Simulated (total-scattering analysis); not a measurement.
# Neighbours and bond angles in liquid Fe

The sample is liquid Fe at 2220 K, 450 atoms in a periodic box. The method: classical molecular dynamics, 2NN MEAM potential (Wang, Kwon, Kim and Lee, npj Comput. Mater. 9, 60 (2023)). The density is 6.79 g/cm³. All curves are averages over 8.0 ps. How it was made: 450 atoms placed at random at 7.03 g/cm³, melted at 2440 K for 8 ps, cooled at 200 K/ps.

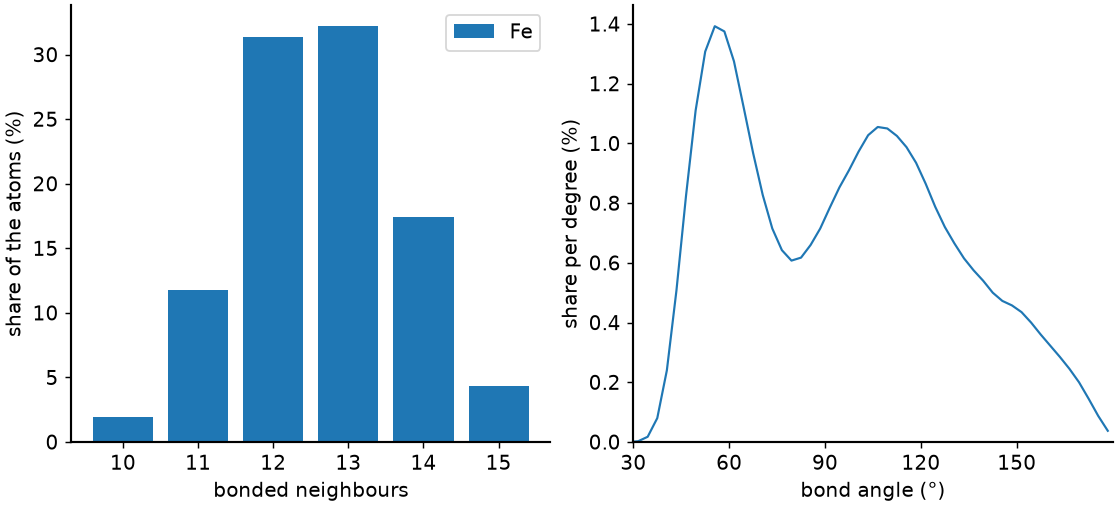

Two atoms count as bonded up to 3.50 Å for Fe–Fe, the first minimum of their pair function. Fe atoms have 12 or 13 neighbours about equally often (31 and 32 %; 12.67 on average). The angles between two bonds at an atom cluster around 56° and 108°. An angle near 60° belongs to three atoms that are all neighbours of one another, as in dense packings.

Cost of the run (LAMMPS, dynamics of 12144 steps in all, Fe, 450 atoms): 2.2 min of wall time on 1 thread of Arm Neoverse V1, shared host.
